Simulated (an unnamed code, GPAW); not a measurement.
## Optical spectrum of GaO (model structure), level by level

Aim: to see which settings the spectrum of GaO (model structure) depends on. The cell was made here by substitution or stacking, whether or not such a phase is known. It was built so: All S replaced by O in the R-3m structure of GaS. The cell is first relaxed with the unnamed code.

Program: GPAW 26.7.0. Level of theory: DFT, LDA, plane-wave PAW (GPAW data sets), scalar-relativistic, RPA, optical limit. Results are calculated unless marked as measured.

**1. Starting point**

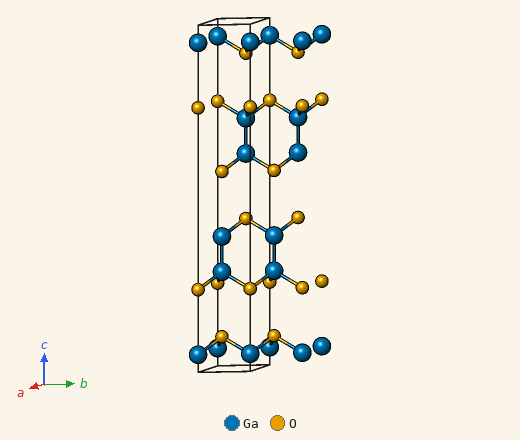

The starting structure, seen slightly off an axis (gallium blue, oxygen orange). 1×2×1 cells are drawn. This picture shows the conventional cell, with its axes. Bonds to atoms that aren't drawn are left out. Some periodic images of atoms are drawn too.

**2. Relaxation**

The structure was built or cut out here, so it is relaxed before any spectrum is computed.

This step: DFT, LDA, plane-wave PAW, default files, scalar-relativistic, relaxation (unnamed code).

input.yaml reads:

```yaml
crystal:
  lattice:
    - [1.52321626, 0.87942932, 6.75395473]
    - [-1.52321626, 0.87942932, 6.75395473]
    - [0.0, -1.75885864, 6.75395473]
  atoms:
    - { symbol: Ga, position: [0.05082419, 0.05082419, 0.05082419] }
    - { symbol: Ga, position: [0.94917581, 0.94917581, 0.94917581] }
    - { symbol: O, position: [0.76194813, 0.76194813, 0.76194813] }
    - { symbol: O, position: [0.23805187, 0.23805187, 0.23805187] }
kpoints:
  mp_grid: { grid: [9, 9, 9] }
scf:
  occupations: { method: fermi_dirac, width: 0.05 }
hamiltonian:
  xc: lda
output:
  forces: true
  stress: true
relax:
  f_tol: 0.02
  max_steps: 50
  cell: {}
```

Launch:

```console
$ dft run input.yaml --threads 1 --pin off --max-ram 4096MiB --backend cpu --events-out ev --progress --plain --runs-dir out
```

Numbers of over 12 decimals in the logs are rounded to 6 here.

Output:

```text
[...]
cell:  # Å, volume = 49.2228 Å³
    - [1.530176, 0.883448, 6.068661]
    - [-1.530176, 0.883448, 6.068661]
    - [0, -1.766895, 6.068661]
  atoms:
    - { symbol: Ga, position: [0.067316, 0.067316, 0.067316] }
    - { symbol: Ga, position: [0.932684, 0.932684, 0.932684] }
    - { symbol: O, position: [0.771933, 0.771933, 0.771933] }
    - { symbol: O, position: [0.228067, 0.228067, 0.228067] }
[key lines of the parts left out:]
SCF converged after 5 iterations
Free energy (F): -8525.399833 eV
Fermi energy:    8.862343 eV
P = ⅓ Tr σ = 0.0021 GPa (0.021 kbar)
```

The job ended after 60 s (1 thread of Arm Neoverse V2, shared host; peak memory 0.37 GiB).

The steps of the relaxation:

```tsv
step	energy less that of the first step (eV)	largest force component (eV/Å)	pressure (GPa)	volume (Å³)
1	0.0000	7.2444	-0.03	54.28
2	-1.0708	1.9118	-5.66	53.90
3	-1.2339	0.7233	-1.01	51.68
4	-1.2694	0.1784	1.25	50.00
5	-1.2762	0.0284	0.78	49.80
6	-1.2787	0.0118	0.09	49.69
7	-1.2789	0.0124	0.07	49.66
8	-1.2788	0.0003	0.00	49.67
9*	-1.2685	0.0018	-0.38	49.67
10	-1.2716	0.0085	0.06	49.21
11	-1.2713	0.0013	0.01	49.27
12*	-1.2696	0.0011	-0.05	49.27
13	-1.2699	0.0012	0.01	49.22
14*	-1.2696	0.0011	0.00	49.22
```

Relaxation steps marked * repeat the geometry before them on a plane-wave basis chosen anew for their cell, so energy and pressure can jump there.

The run keeps the 12 symmetry operations that it works with, so distortions that break them were not tested.

```tsv
conventional cell, symmetrised	before	after	change
a (Å)	3.046	3.060	+0.5 %
b (Å)	3.046	3.060	+0.5 %
c (Å)	20.262	18.206	-10.1 %
volume (Å³/atom)	13.57	12.31	-9.3 %
```

The atoms that moved most (Å, as changes of fractional coordinates times the final cell):

```tsv
atom	dx	dy	dz	length
Ga1	0.000	0.000	0.300	0.300
Ga2	0.000	0.000	-0.300	0.300
O4	0.000	0.000	-0.182	0.182
O3	0.000	0.000	0.182	0.182
```

Final coordinates:

```cif
data_structure
_symmetry_space_group_name_H-M 'P 1'
_symmetry_Int_Tables_number 1
_cell_length_a 6.3206
_cell_length_b 6.3206
_cell_length_c 6.3206
_cell_angle_alpha 28.020
_cell_angle_beta 28.020
_cell_angle_gamma 28.020
_cell_volume 49.22
loop_
_atom_site_label
_atom_site_type_symbol
_atom_site_fract_x
_atom_site_fract_y
_atom_site_fract_z
_atom_site_occupancy
Ga1 Ga 0.06732 0.06732 0.06732 1
Ga2 Ga 0.93268 0.93268 0.93268 1
O3 O 0.77193 0.77193 0.77193 1
O4 O 0.22807 0.22807 0.22807 1
```

The relaxation ends with a largest force component of 0.0011 eV/Å and a pressure of 0.00 GPa.

**3. Ground state**

First the ground state: is it a metal or has it a gap?

This step: DFT, LDA, plane-wave PAW (GPAW data sets), scalar-relativistic, ground state (GPAW 26.7.0).

gs.py reads:

```python
from ase import Atoms
from ase.dft.bandgap import bandgap
from gpaw import GPAW, PW, FermiDirac

atoms = Atoms(['Ga', 'Ga', 'O', 'O'],
              cell=[[1.53017598, 0.88344751, 6.06866107],
                    [-1.53017598, 0.88344751, 6.06866107],
                    [0.00000000, -1.76689503, 6.06866107]],
              scaled_positions=[[0.06731633, 0.06731633, 0.06731633],
                                [0.93268367, 0.93268367, 0.93268367],
                                [0.77193253, 0.77193253, 0.77193253],
                                [0.22806747, 0.22806747, 0.22806747]],
              pbc=[True, True, True])
atoms.calc = GPAW(mode=PW(400), xc='LDA', kpts={'size': (8, 8, 8), 'gamma': True},
                  occupations=FermiDirac(0.05), maxiter=150, txt='gs.txt')
print('energy (eV)', atoms.get_potential_energy())
print('Fermi level (eV)', atoms.calc.get_fermi_level())
print('valence electrons', atoms.calc.get_number_of_electrons())
print('gap (eV)', bandgap(atoms.calc, output=None)[0])
print('direct gap (eV)', bandgap(atoms.calc, direct=True, output=None)[0])
atoms.calc.write('gs.gpw')
```

Launch:

```console
$ OMP_NUM_THREADS=1 python gs.py
```

Output:

```text
__  _  _
 | _ |_)|_||  |
 |__||  | ||/\| - 26.7.0

Versions:
  Python: 3.12.14
  ASE:    3.29.0
  Numpy:  2.5.5
  Scipy:  1.18.1
  Libxc:  7.0.0

Input parameters:
  mode=PW(ecut=400.0),
  kpts=MonkhorstPack(size=(8, 8, 8), gamma=True),
  maxiter=150,
  occupations=Occupations(name='fermi-dirac', width=0.05, fixmagmom=False),
  xc=XC(name='LDA')

Diagonalizing LCAO Hamiltonian
Converting LCAO to pw mode

       Ga

[...]
|          1 |       -13.780 |     2.000 |
|          2 |        -2.300 |     2.000 |
[...]
|         13 |        15.185 |     0.000 |
|         14 |        17.325 |     0.000 |

Gap: 0.705 eV
Transition (v -> c):
  (s=0, k=149, n=8, [0.50, 0.50, 0.50]) -> (s=0, k=149, n=9, [0.50, 0.50, 0.50])
No difference between direct/indirect transitions

--- standard output ---
energy (eV) -21.075651
Fermi level (eV) 5.678142
valence electrons 18.0
gap (eV) 0.705185
direct gap (eV) 0.705185
[key lines of the parts left out:]
Converged in 9 steps
Free energy:     -21.075653
dipole moment: (-0.000000, 0.000000, -0.000265)  # |e|*Ang
```

Read-outs, printed or worked out from the files:

| Item | Value |
| --- | --- |
| energy | -21.08 eV |
| Fermi energy | 5.678 eV |
| gap on the k-mesh | 0.7052 eV |
| direct gap on the mesh | 0.7052 eV |
| electrons | 18 |

There is a gap, 0.71 eV on this mesh (points off the mesh can give less), so no carriers' term is needed.

**4. Bands for the response**

At the fixed density, many empty bands are solved on the mesh of the response, since the spectrum sums over them.

This step: DFT, LDA, plane-wave PAW (GPAW data sets), scalar-relativistic, bands at fixed density (GPAW 26.7.0).

nscf.py reads:

```python
from ase.dft.bandgap import bandgap
from gpaw import GPAW, FermiDirac

calc = GPAW('gs.gpw').fixed_density(kpts={'size': (10, 10, 10), 'gamma': True}, nbands=41, convergence={'bands': 35},
                                    occupations=FermiDirac(0.001), txt='nscf.txt')
print('gap (eV)', bandgap(calc, output=None)[0])
print('direct gap (eV)', bandgap(calc, direct=True, output=None)[0])
print('top band over the Fermi level (eV)', min(calc.get_eigenvalues(kpt=k)[34] for k in range(len(calc.get_ibz_k_points()))) - calc.get_fermi_level())
calc.write('full.gpw', mode='all')
```

Launch:

```console
$ OMP_NUM_THREADS=1 python nscf.py
```

Output:

```text
Diagonalizing LCAO Hamiltonian
Converting LCAO to pw mode
convergence criteria:
- Maximum integral of absolute [eigenst]ate change: 4e-08 eV^2 / valence electron
maximum number of iterations: 150

SCF iterations
|iter     |      energy | eigst |  dens |
|iter:   1||             | +3.24 |       |
|iter:   2||             | +1.69 |       |
|iter:   3||             | +0.55 |       |
[...]
|iter:   9||             | -6.25 |       |
|iter:  10||             | -7.15 |       |
|iter:  11||             | -7.71c|       |
SCF steps: 11
  __  _  _
 | _ |_)|_||  |
 |__||  | ||/\| - 26.7.0

Versions:
  Python: 3.12.14
  ASE:    3.29.0
  Numpy:  2.5.5
  Scipy:  1.18.1
  Libxc:  7.0.0

Input parameters:
  mode=PW(ecut=400.0),
  convergence={'bands': 35},
  gpts=array([30, 30, 30]),
  kpts=MonkhorstPack(size=(10, 10, 10), gamma=True),
  maxiter=150,
  nbands=41,
  occupations=Occupations(name='fermi-dirac', width=0.001, fixmagmom=False),
  parallel={},
  xc=XC(name='LDA')

--- standard output ---
gap (eV) 0.705185
direct gap (eV) 0.705185
top band over the Fermi level (eV) 27.558533
```

**5. Dielectric function, RPA**

Transitions between filled and empty bands, summed over the zone, give the optical response, so mesh, band count and broadening shape it.

The induced potential is part of this response.

This step: DFT, LDA, plane-wave PAW (GPAW data sets), scalar-relativistic, RPA, optical limit (GPAW 26.7.0).

df.py reads:

```python
from gpaw.response.df import DielectricFunction

df = DielectricFunction('full.gpw', frequencies={'type': 'nonlinear', 'domega0': 0.03, 'omega2': 8},
                        ecut=50,
                        eta=0.2,
                        nbands=35,
                        txt='df.txt')
for direction in ['x', 'z']:
    df.get_dielectric_function(xc='RPA', direction=direction, filename=f'df_{direction}.csv')
```

Launch:

```console
$ OMP_NUM_THREADS=1 python df.py
```

Output:

```text
Using integrator: PointIntegrator
NonLinearFrequencyDescriptor(from 0.000 to 50.231 eV, 466 points)
Nonperiodic BCs:  [False False False]
Using integrator: PointIntegrator
NonLinearFrequencyDescriptor(from 0.000 to 50.231 eV, 466 points)
Nonperiodic BCs:  [False False False]

Calculating chi0 body with:
    Ground state adapter containing:
    Number of spins: 1
    Number of kpoints: 1000
    Number of irreducible kpoints: 282
    Number of completely occupied states: 9
    Number of partially occupied states: 9

    Linear response parametrization:
    q_c: [0.0, 0.0, 0.0]
[...]
Calculating chi0 optical extensions with:
    Ground state adapter containing:
    Number of spins: 1
    Number of kpoints: 1000
    Number of irreducible kpoints: 282
    Number of completely occupied states: 9
    Number of partially occupied states: 9

    Linear response parametrization:
    Number of frequency points: 466
    Planewave cutoff: 50.0
    Number of bands: 35
    Number of planewaves: 37
    Broadening (eta): 0.2
Integrating chi0 head and wings.

Symmetries of q_c:
    Direct symmetries (Uq -> q): 4
    Indirect symmetries (TUq -> q): 0
In total 4 allowed symmetries.

282 groups of equivalent kpoints. 71.8% reduction.

Integral kind: spectral function wings
```

This step gave:

| Quantity | Value |
| --- | --- |
| electronic dielectric constant ε∞, mean over x, y and z (by symmetry where fewer were run) | 5.756 |

The Im ε has structure finer than the step of the table below, so its rows give means over 1 eV, whole bins alone (the curve runs from 0 to 19.9 eV). Peaks (eV: height): E ∥ x 4.1: 5.35, 7.0: 4.38, 9.0: 4.28, 10.2: 4.73; E ∥ z 0.7: 2.23, 1.6: 3.65, 2.7: 2.13, 4.2: 2.32, 5.7: 4.03, 7.4: 4.86, 11.9: 5.21.

Sum at mesh points, not converged in k; values under the direct gap are tails of Lorentzian lines. The Im ε by photon energy; means over each step:

```tsv
photon energy (eV)	E ∥ x	E ∥ z
1	0.0944	1.83
2	0.365	2.00
3	1.91	1.80
4	4.81	1.91
5	3.90	2.22
6	3.97	3.49
7	4.19	3.76
8	3.87	2.84
9	3.97	2.03
10	4.28	2.96
11	3.27	4.05
12	2.21	4.58
13	2.03	2.40
14	2.10	1.45
15	1.83	1.33
16	1.21	0.730
17	1.03	0.745
18	0.948	0.554
19	0.654	0.547
```

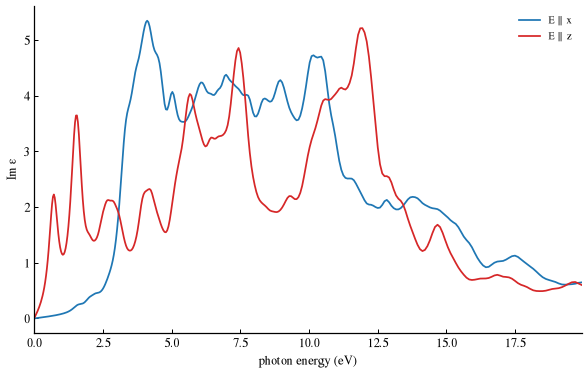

Im ε, plotted against photon energy.

**6. Bootstrap kernel with scissors of 2 eV**

A long-range kernel whose strength is iterated with ε.

This step: DFT, LDA, plane-wave PAW (GPAW data sets), scalar-relativistic, linear-response TDDFT with the bootstrap kernel, optical limit (GPAW 26.7.0).

df.py reads:

```python
from gpaw.response.df import DielectricFunction

df = DielectricFunction('full.gpw', frequencies={'type': 'nonlinear', 'domega0': 0.03, 'omega2': 8},
                        ecut=50,
                        eta=0.2,
                        nbands=35,
                        eshift=2,
                        txt='df.txt')
for direction in ['x']:
    df.get_dielectric_function(xc='Bootstrap', direction=direction, filename=f'df_{direction}.csv')
```

Launch:

```console
$ OMP_NUM_THREADS=1 python df.py
```

Output:

```text
Using integrator: PointIntegrator
NonLinearFrequencyDescriptor(from 0.000 to 50.231 eV, 466 points)
Nonperiodic BCs:  [False False False]
Using integrator: PointIntegrator
NonLinearFrequencyDescriptor(from 0.000 to 50.231 eV, 466 points)
Nonperiodic BCs:  [False False False]

Calculating chi0 body with:
    Ground state adapter containing:
    Number of spins: 1
    Number of kpoints: 1000
    Number of irreducible kpoints: 282
    Number of completely occupied states: 9
    Number of partially occupied states: 9

    Linear response parametrization:
    q_c: [0.0, 0.0, 0.0]
[...]
Calculating chi0 optical extensions with:
    Ground state adapter containing:
    Number of spins: 1
    Number of kpoints: 1000
    Number of irreducible kpoints: 282
    Number of completely occupied states: 9
    Number of partially occupied states: 9

    Linear response parametrization:
    Number of frequency points: 466
    Planewave cutoff: 50.0
    Number of bands: 35
    Number of planewaves: 37
    Broadening (eta): 0.2
Integrating chi0 head and wings.

Symmetries of q_c:
    Direct symmetries (Uq -> q): 4
    Indirect symmetries (TUq -> q): 0
In total 4 allowed symmetries.

282 groups of equivalent kpoints. 71.8% reduction.

Integral kind: spectral function wings
```

Numbers from this step:

* electronic dielectric constant ε∞ along x: 5.074

The sum runs over mesh points 0.24 Å⁻¹ apart with no interpolation, so peaks are partly noise of the mesh and static values carry its error.

The Im ε has structure finer than the step of the table below, so its rows give means over 2 eV, whole bins alone (the curve runs from 0 to 19.9 eV). Peaks (eV: height): base run 4.1: 5.35, 7.0: 4.38, 9.0: 4.28, 10.2: 4.73; bootstrap kernel with scissors of 2 eV 5.7: 8.21.

The runs together. The Im ε by photon energy; means over each step:

```tsv
photon energy (eV)	base run	bootstrap kernel with scissors of 2 eV
2	0.439	0.0887
4	4.16	0.938
6	3.95	6.72
8	4.01	4.82
10	4.08	4.23
12	2.29	3.74
14	2.03	1.96
16	1.28	1.79
18	0.916	1.10
```

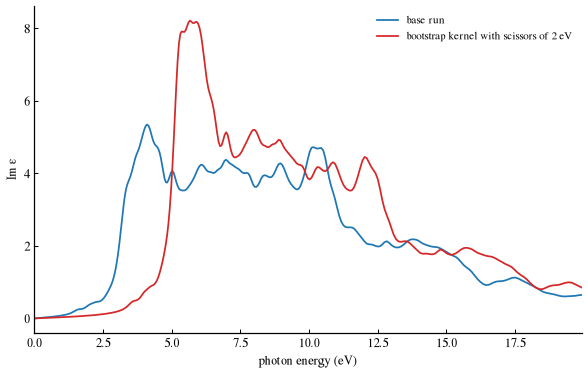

Im ε, plotted against photon energy.

ε∞ along x goes from 5.35 to 5.07. Kernel and scissors change together here, so their effects are mixed.

**7. Broadening, 0.3 eV**

The broadening is typed; it stands in for lifetimes and for the finite mesh, and it sets peak heights.

This step: DFT, LDA, plane-wave PAW (GPAW data sets), scalar-relativistic, RPA, optical limit (GPAW 26.7.0).

df.py reads:

```python
from gpaw.response.df import DielectricFunction

df = DielectricFunction('full.gpw', frequencies={'type': 'nonlinear', 'domega0': 0.03, 'omega2': 8},
                        ecut=50,
                        eta=0.3,
                        nbands=35,
                        txt='df.txt')
for direction in ['x']:
    df.get_dielectric_function(xc='RPA', direction=direction, filename=f'df_{direction}.csv')
```

Launch:

```console
$ OMP_NUM_THREADS=1 python df.py
```

Output:

```text
Using integrator: PointIntegrator
NonLinearFrequencyDescriptor(from 0.000 to 50.231 eV, 466 points)
Nonperiodic BCs:  [False False False]
Using integrator: PointIntegrator
NonLinearFrequencyDescriptor(from 0.000 to 50.231 eV, 466 points)
Nonperiodic BCs:  [False False False]

Calculating chi0 body with:
    Ground state adapter containing:
    Number of spins: 1
    Number of kpoints: 1000
    Number of irreducible kpoints: 282
    Number of completely occupied states: 9
    Number of partially occupied states: 9

    Linear response parametrization:
    q_c: [0.0, 0.0, 0.0]
[...]
Calculating chi0 optical extensions with:
    Ground state adapter containing:
    Number of spins: 1
    Number of kpoints: 1000
    Number of irreducible kpoints: 282
    Number of completely occupied states: 9
    Number of partially occupied states: 9

    Linear response parametrization:
    Number of frequency points: 466
    Planewave cutoff: 50.0
    Number of bands: 35
    Number of planewaves: 37
    Broadening (eta): 0.3
Integrating chi0 head and wings.

Symmetries of q_c:
    Direct symmetries (Uq -> q): 4
    Indirect symmetries (TUq -> q): 0
In total 4 allowed symmetries.

282 groups of equivalent kpoints. 71.8% reduction.

Integral kind: spectral function wings
```

This step gave:

* electronic dielectric constant ε∞ along x: 5.346

The Im ε has structure finer than the step of the table below, so its rows give means over 1 eV, whole bins alone (the curve runs from 0 to 19.9 eV). Peaks (eV: height): base run 4.1: 5.35, 7.0: 4.38, 9.0: 4.28, 10.2: 4.73; broadening, 0.3 eV 4.1: 4.86, 10.2: 4.44.

The runs together. The Im ε by photon energy; means over each step:

```tsv
photon energy (eV)	base run	broadening, 0.3 eV
1	0.0944	0.131
2	0.365	0.450
3	1.91	1.96
4	4.81	4.50
5	3.90	3.88
6	3.97	3.91
7	4.19	4.10
8	3.87	3.85
9	3.97	3.91
10	4.28	4.14
11	3.27	3.25
12	2.21	2.24
13	2.03	2.04
14	2.10	2.06
15	1.83	1.79
16	1.21	1.24
17	1.03	1.04
18	0.948	0.942
19	0.654	0.676
```

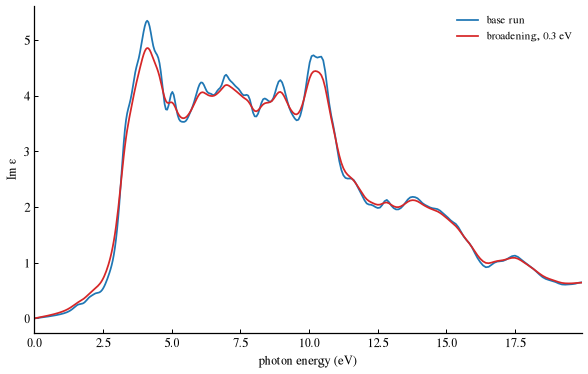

Im ε against photon energy.

ε∞ along x stays at 5.35.

[end of part 1 of 2]

[Machine, clock and banner lines and Python warnings are left out of the logs.]

[Logs are printed without paths, hosts, clocks, repeated set-up lines and the standing remarks that a program may print on its own settings, such as how far it seeks lower states.]

[Hosts, paths, dates, database ids (printed as entryN), source tags and the programs' standing remarks are cut or masked in the printed files.]
